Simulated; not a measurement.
# Sb: structure types compared, part 3 of 3

Which of 2 starting structures gives the lowest energy for Sb? Each is relaxed alike.

DFT r2SCAN, scalar-relativistic, plane waves, PAW. The steps go on from the part before.

## 7. The relaxation (candidate B)

input.yaml

```yaml
crystal:
  lattice:
    - [0.0, 2.384190139, 2.384190139]
    - [2.384190139, 0.0, 2.384190139]
    - [2.384190139, 2.384190139, 0.0]
  atoms:
    - { symbol: Sb, position: [0.0, 0.0, 0.0] }
basis:
  ecutwfc: 500
kpoints:
  mp_grid: { grid: [20, 20, 20] }
hamiltonian:
  xc: r2scan
scf:
  occupations: { method: gaussian, width: 0.1 }
output:
  forces: true
  stress: true
  eigenvalues: true
relax:
  adjacent_minimum: "off"
  f_tol: 0.01
  max_steps: 80
  cell: { stress_tol: 0.05 }
```

The program printed:

```text
Warning: RAYON_NUM_THREADS=1 ignored (pool sized by the plan → 1); use --threads N
Engine: dft, x86_64-unknown-linux-gnu
Pseudopotentials: kind: paw
Pseudopotential: Sb, paw, valence charge 15, recommended cutoff 500 eV (meta_gga), Sb.paw
Functional definition: r2SCAN
  parameter k0 = 0.174
  parameter k1 = 0.065
  parameter a1 = 4.9479
  exchange = r2scan_x(k0 = k0, k1 = k1, a1 = a1)
  correlation = r2scan_c
Crystal: 1 atoms, lattice volume = 27.105 Å³
Basis set: ecut = 500 eV, 701 PW (Γ), exchange–correlation on 100×100×100 points (64 copies of the dense FFT grid, shifted against one another)
Bands: 12, of which v1, the nominal top of the filled ones, is band 8 counted from 1 (7 counted from 0)
Symmetry: 48 space group operations
Space group: Fm-3m (ITA 225), of the structure as read, at distance tolerance 3.0e-5 Å
k-points: 256 of 8000
Non-local potential: Sb, projectors of the file, l = 0: 2, l = 1: 2, l = 2: 2, l = 3: 2
PAW form: soft (Blöchl's): semilocal exchange-correlation on the pseudo side does not see the compensation charge
PAW frozen core: Sb, regenerated for the run's functional (the file was generated under x = pbe(κ = 0.804, μ = 0.2195149727645171), c = pbe(β = 0.06672455060314922))
PAW one-centre angular grid: Sb, 590 points (default); XC on 160 Gauss nodes
Initial density: superposition of atomic densities (neutral atoms: chi_scale 0, normalization atom), corrected by the library's trained network
Initial wavefunctions: pseudopotential atomic-orbital guess
Functional: x = r2scan, c = r2scan; τ floored in thin density (d = 2e-4 eV/Å³)
SCF iter   1: F=—  HF=-6498.647267 eV  |F-HF|=—  |Δ(HF+E_count)|=         —  Δρ=4.37e-3  dr2=1.73e-3  dr2_τ=2.02e-4  ethr=1.77e-3  ⟨swp⟩=5.0  Hψ=18071  notcnv=0
preconditioner: auto → none  [metal: Δε(μ)=0.009 eV  Ē_g=13.221 eV  σ=0.100 eV  W_gap=0.05  n_scr=8 (ndim 8)  ℏωp=15.9 eV  f_vac=0.000  D(μ)=0.63/eV (n_scr^D=0)  sad-step TF]
SCF iter   2: F=—  HF=-6498.652861 eV  |F-HF|=—  |Δ(HF+E_count)|=   5.59e-3  Δρ=2.32e-3  dr2=5.56e-4  dr2_τ=1.10e-5  ethr=1.16e-5  ⟨swp⟩=2.0  Hψ=7966  notcnv=0  defer=126
SCF iter   3: F=—  HF=-6498.653220 eV  |F-HF|=—  |Δ(HF+E_count)|=   3.59e-4  Δρ=5.69e-4  dr2=3.64e-5  dr2_τ=3.69e-6  ethr=3.71e-6  ⟨swp⟩=2.0  Hψ=3499  notcnv=0  defer=126
SCF iter   4: F=—  HF=-6498.653221 eV  |F-HF|=—  |Δ(HF+E_count)|=   2.34e-7  Δρ=5.07e-5  dr2=3.59e-7  dr2_τ=3.05e-8  ethr=2.42e-7  ⟨swp⟩=2.0  Hψ=4758  notcnv=0  defer=126
iter 5 did not close the SCF: its close was put off for the readings that it lacked (scf_convergence_deferred on its scf_iter line)
SCF iter   5: F=-6498.653224 eV  HF=-6498.653224 eV  |F-HF|=2.83e-7  |Δ(HF+E_count)|=   3.22e-6  Δρ=1.97e-5  dr2=8.16e-8  dr2_τ=1.26e-9  ethr=2.39e-9  ⟨swp⟩=2.0  Hψ=4778  notcnv=0  defer=126
SCF iter   6: F=-6498.653224 eV  HF=-6498.653224 eV  |F-HF|=1.83e-9  |Δ(HF+E_count)|=   3.63e-7  Δρ=1.67e-6  dr2=9.56e-10  dr2_τ=1.29e-10  ethr=5.44e-10  ⟨swp⟩=5.1  Hψ=14912  notcnv=0
SCF 1 converged in 6 iterations: F = -6498.653224 eV  dr2 = 9.56e-10
relax step   1: F+E_penalty+E_count = -6498.65322422 eV  Δ(F+E_penalty+E_count) = +0.000e0 eV  max|allowed force component| = 0.000e0 eV/Å  Δτ_max = 0.0000 Å  P = +0.173 GPa  Ω = 27.105 Å³  (6 SCF iters, dr2 threshold 1.00e-7 eV, accepted)
Crystal: 1 atoms, lattice volume = 27.208 Å³
Initial density: handed on by an earlier stage of this run
Initial wavefunctions: those handed on with the density
iter 1 solved again at ethr=5.61e-9 eV; its pass at ethr=3.10e-3 eV (dr2=8.42e-7 eV) is discarded
SCF iter   1: F=—  HF=-6498.653115 eV  |F-HF|=—  |Δ(HF+E_count)|=         —  Δρ=3.41e-5  dr2=1.67e-7  dr2_τ=4.11e-5  ethr=5.61e-9  ⟨swp⟩=3.0  Hψ=26318  notcnv=0
preconditioner: auto → none  [metal: Δε(μ)=0.012 eV  Ē_g=13.169 eV  σ=0.100 eV  W_gap=0.07  n_scr=8 (ndim 8)  ℏωp=15.9 eV  f_vac=0.000  D(μ)=0.63/eV (n_scr^D=0)]
SCF iter   2: F=—  HF=-6498.653254 eV  |F-HF|=—  |Δ(HF+E_count)|=   1.39e-4  Δρ=1.99e-5  dr2=7.57e-8  dr2_τ=4.19e-9  ethr=1.11e-9  ⟨swp⟩=3.0  Hψ=5619  notcnv=0
SCF iter   3: F=-6498.653255 eV  HF=-6498.653255 eV  |F-HF|=5.85e-8  |Δ(HF+E_count)|=   1.84e-7  Δρ=1.29e-5  dr2=2.70e-8  dr2_τ=5.69e-10  ethr=4.97e-10  ⟨swp⟩=6.7  Hψ=14929  notcnv=0
SCF 2 converged in 3 iterations: F = -6498.653255 eV  dr2 = 2.70e-8
relax step   2: F+E_penalty+E_count = -6498.65325457 eV  Δ(F+E_penalty+E_count) = -3.035e-5 eV  max|allowed force component| = 0.000e0 eV/Å  Δτ_max = 0.0000 Å  P = -0.060 GPa  Ω = 27.208 Å³  energy of the carried Pulay correction = -5.764e-6 eV  (3 SCF iters, dr2 threshold 7.45e-8 eV, accepted)
Crystal: 1 atoms, lattice volume = 27.181 Å³
iter 1 solved again at ethr=5.90e-10 eV; its pass at ethr=3.10e-3 eV (dr2=8.86e-8 eV) is discarded
SCF iter   1: F=—  HF=-6498.653252 eV  |F-HF|=—  |Δ(HF+E_count)|=         —  Δρ=1.31e-5  dr2=2.67e-8  dr2_τ=2.78e-6  ethr=5.90e-10  ⟨swp⟩=3.0  Hψ=26266  notcnv=0
preconditioner: auto → none  [metal: Δε(μ)=0.015 eV  Ē_g=13.182 eV  σ=0.100 eV  W_gap=0.08  n_scr=8 (ndim 8)  ℏωp=15.9 eV  f_vac=0.000  D(μ)=0.63/eV (n_scr^D=0)]
SCF iter   2: F=-6498.653261 eV  HF=-6498.653261 eV  |F-HF|=2.92e-9  |Δ(HF+E_count)|=   8.71e-6  Δρ=3.04e-6  dr2=1.84e-9  dr2_τ=5.75e-10  ethr=6.03e-11  ⟨swp⟩=4.4  Hψ=16781  notcnv=0
SCF 3 converged in 2 iterations: F = -6498.653261 eV  dr2 = 1.84e-9
relax step   3: F+E_penalty+E_count = -6498.65326097 eV  Δ(F+E_penalty+E_count) = -6.404e-6 eV  max|allowed force component| = 0.000e0 eV/Å  Δτ_max = 0.0000 Å  P = +0.001 GPa  Ω = 27.181 Å³  energy of the carried Pulay correction = -4.272e-6 eV  (2 SCF iters, dr2 threshold 9.05e-9 eV, accepted)
Initial wavefunctions: pseudopotential atomic-orbital guess (no wavefunctions were taken with the density)
iter 1 solved again at ethr=8.13e-8 eV; its pass at ethr=3.10e-3 eV (dr2=1.22e-5 eV) is discarded
SCF iter   1: F=—  HF=-6498.653265 eV  |F-HF|=—  |Δ(HF+E_count)|=         —  Δρ=3.61e-6  dr2=2.41e-9  dr2_τ=7.37e-10  ethr=8.13e-8  ⟨swp⟩=3.4  Hψ=26797  notcnv=0
eigensolver tolerance schedule: the retry pair's looser diagonalisation over-reported the residual by 5051.74 of it (diagonalisation noise at 0.15 of the residual, at the tolerance the schedule requests for it); recorded, not acted on — ethr = c·dr2/N_el stays at c = 1.0e-1
preconditioner: auto → none  [metal: Δε(μ)=0.015 eV  Ē_g=13.181 eV  σ=0.100 eV  W_gap=0.09  n_scr=8 (ndim 8)  ℏωp=15.9 eV  f_vac=0.000  D(μ)=0.63/eV (n_scr^D=0)]
SCF iter   2: F=—  HF=-6498.653265 eV  |F-HF|=—  |Δ(HF+E_count)|=   2.04e-7  Δρ=1.08e-6  dr2=1.62e-10  dr2_τ=5.13e-12  ethr=1.61e-11  ⟨swp⟩=3.0  Hψ=5849  notcnv=0
SCF iter   3: F=—  HF=-6498.653265 eV  |F-HF|=—  |Δ(HF+E_count)|=  6.59e-10  Δρ=5.74e-7  dr2=4.82e-11  dr2_τ=1.54e-12  ethr=1.08e-12  ⟨swp⟩=2.0  Hψ=3696  notcnv=0
SCF iter   4: F=-6498.653265 eV  HF=-6498.653265 eV  |F-HF|=3.64e-12  |Δ(HF+E_count)|=  3.04e-10  Δρ=4.79e-8  dr2=6.68e-13  dr2_τ=9.93e-15  ethr=1.00e-12  ⟨swp⟩=5.3  Hψ=15764  notcnv=0
SCF 4 converged in 4 iterations: F = -6498.653265 eV  dr2 = 6.68e-13
relax step   4: F+E_penalty+E_count = -6498.65326491 eV  Δ(F+E_penalty+E_count) = -3.938e-6 eV  max|allowed force component| = 0.000e0 eV/Å  Δτ_max = 0.0000 Å  P = +0.000 GPa  Ω = 27.181 Å³  stress off target by 4.89e-4 GPa  SCF on the basis re-selected at this cell (its energy is not comparable with the rows above)  (4 SCF iters)
basis re-selected at this cell: Δ(F+E_penalty+E_count) = -3.938e-6 eV, ΔP = -0.000 GPa vs the last step (what re-selecting the basis moved, of the pressure what is left beyond the Pulay correction that the steps carried, after the strain that the cell walked since its last selection, with what the two solves' SCF thresholds leave and, on support functions, any second-order correction that the steps lacked; it is no measure of the basis error at this ecutwfc). This SCF's stress stands 4.89e-4 GPa from its target on what of the cell is left free (relax.cell.stress_tol is 5.00e-2 GPa) and its largest allowed force component is 0.00e0 eV/Å (relax.f_tol is 1.00e-2 eV/Å): within both
SCF converged after 4 iterations
Free energy (F): -6498.653265 eV
Harris-Foulkes:  -6498.653265 eV  (|F-HF|=3.64e-12)
Internal energy: -6498.650111 eV  (E = F + TS)
E sigma→0 (E₀):  -6498.651688 eV
Entropy (-TS):   -0.003154 eV (-3.154 meV/atom)
Fermi energy:    11.509560 eV
--- Per-component energies (eV) ---
  E_band       = -157.098499
  E_kinetic    = 205.547236
  E_local      = -1441.104713  (includes V_loc(G=0)·N_el)
  E_nonlocal   = 362.117955
  E_hartree    = 658.316706
  E_xc         = -127.076873
  E_vxc        = -102.683522  (∫ρ·V_xc dr)
  E_paw        = -4600.799825  (= ΣΔE_a)
  E_vpaw       = -504.688685  (= ΣTr[D̂ρ^β])
  E_aug_tail   = -0.000001  (compensation charges beyond the density's cutoff)
  E_vtau       = 7.079793  (kinetic-family band-sum trace: ∫τ·v_τ [+ j·A + Jᵃ·Aᵃ] dr)
  E_ewald      = -1556.156632
  E_core_change = 0.506037  (= ΣΔE_core)
  E_smearing   = -0.003154  (= −TS)
  E_closure    = 0.000000  (closes the sum)
  Σ components = -6498.653265   (vs F -6498.653265, Δ=0.00e0)
--- Forces (eV/Å), atoms counted from 1 ---
  atom   1  Sb     0.00000000    -0.00000000    -0.00000000
  max |Σ_I F_I| component: 8.22e-32 eV/Å
--- Stress (GPa, compression-positive) ---
        0.000489       0.000000       0.000000
        0.000000       0.000489      -0.000000
        0.000000       0.000000       0.000489
  P = ⅓ Tr σ = 0.0005 GPa (0.005 kbar)
--- Band table (eV; the first three rows and the last of 256) ---
  k-point 0: bands = ["-18.7122", "-18.7122", "-18.7122", "-18.6729", "-18.6729", "-2.0307", "17.0345", "17.0345", "17.0345", "22.3758", "22.3813", "22.3813"]
  k-point 1: bands = ["-18.7120", "-18.7110", "-18.7110", "-18.6729", "-18.6729", "-1.9786", "16.5190", "16.9626", "16.9626", "21.5581", "22.5082", "22.5082"]
  k-point 2: bands = ["-18.7112", "-18.7079", "-18.7079", "-18.6725", "-18.6725", "-1.8225", "15.2860", "16.7698", "16.7698", "21.0819", "22.8431", "22.8431"]
  k-point 255: bands = ["-18.6982", "-18.6862", "-18.6862", "-18.6538", "-18.6165", "3.9389", "8.1127", "8.1127", "9.9646", "21.5175", "23.0943", "23.0943"]
--- Relaxed structure (3 steps of the walk, 3 accepted, 1 SCFs on fresh bases) ---
  F+E_penalty+E_count = -6498.65326491 eV   max|allowed force component| = 0.000e0 eV/Å   (the final SCF, on the basis selected at the relaxed cell)
  cell:  # Å, volume = 27.1814 Å³
    - [2.675070317270185e-34, 2.3864222753398434, 2.3864222753398434]
    - [2.3864222753398434, -2.8183776556953743e-34, 2.3864222753398434]
    - [2.3864222753398434, 2.3864222753398434, -2.181456151583425e-34]
  atoms:
    - { symbol: Sb, position: [0.0, 0.0, 0.0] }
```

Wall time 42 s (1 thread of an x86-64 CPU, shared host); peak memory 0.6 GiB.

The steps of the relaxation:

```csv
step,E - E(step 1) (eV/cell),largest force component (eV/Å),pressure (GPa),volume (Å³)
1,0.0000,0.0000,0.17,27.11
2,0.0000,0.0000,-0.06,27.21
3,0.0000,0.0000,0.00,27.18
4,0.0000,0.0000,0.00,27.18
```

Step 1 is the start. Step 4 repeats the geometry before it on a plane-wave basis chosen anew for that cell, so its energy need not be comparable with the rows above.

Lengths and angles in the start's conventional setting:

|  | before | after | change |
| --- | --- | --- | --- |
| a (Å) | 4.768 | 4.773 | +0.1 % |
| b (Å) | 4.768 | 4.773 | +0.1 % |
| c (Å) | 4.768 | 4.773 | +0.1 % |
| volume (Å³/atom) | 27.11 | 27.18 | +0.3 % |
| shortest distance (Å) | 3.372 | 3.375 | +0.1 % |
| space group (0.01 Å) | Fm-3m | Fm-3m | same |

Forces and stress were held to the start's 48 operations: a distortion of lower symmetry was not tested.

## 8. Results

This closing draws on all 3 parts.

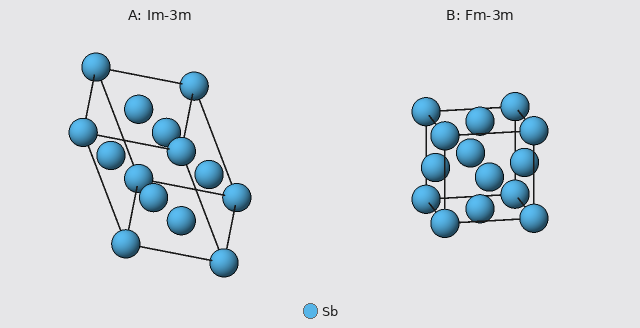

The relaxed structures, one cell each, at one scale.

```
candidate                                                             start  space group at the end  atoms  volume (Å³/atom)  energy above the lowest (meV/atom)  gap on the mesh (eV)
        A  structure listed in a database for this formula (Im-3m, No. 229)                   Im-3m      1             26.94                                 0.0                  0.00
        B                                         fcc type (Fm-3m, No. 225)                   Fm-3m      1             27.18                               117.0                  0.00
```

The lowest is A, in Im-3m; B follows 117 meV/atom higher. The ranking holds among these candidates alone. Spin-orbit coupling is left out for Sb.
